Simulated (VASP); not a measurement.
# Bands of RbCl along high-symmetry lines, by element

RbCl, cubic, space group Fm3̄m (No. 225), with a = 6.579 Å. A PBE calculation by VASP (a plane-wave cutoff of 350 eV and 6 × 6 × 6 k-points). The size of the dots shows how much of each state lies on each element, as shares of the weight projected on atoms.

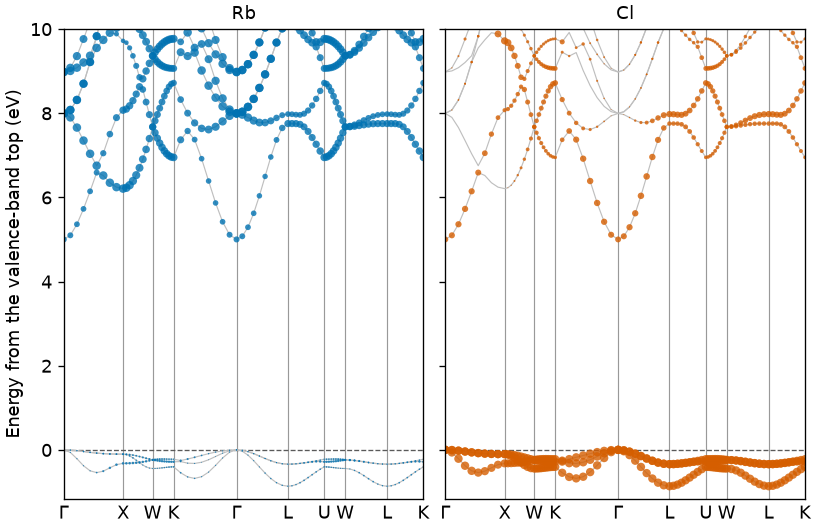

At the valence-band top, at Γ, 98 % of the weight lies on Cl and 2 % on Rb. At the conduction-band bottom, at Γ, 51 % of the weight lies on Rb and 49 % on Cl. Both band edges lie at Γ on this path. The smallest gap on the path, 5.00 eV, is a vertical one to within 0.01 eV. PBE as a rule gives too small a gap, so the measured one is probably larger.

The run (VASP, SCF and bands, PBE, RbCl, 2 atoms, k-mesh 6×6×6, cutoff 350 eV) took 6.4 s on 4 MPI ranks of Intel Xeon 6975P-C (Granite Rapids), shared host.
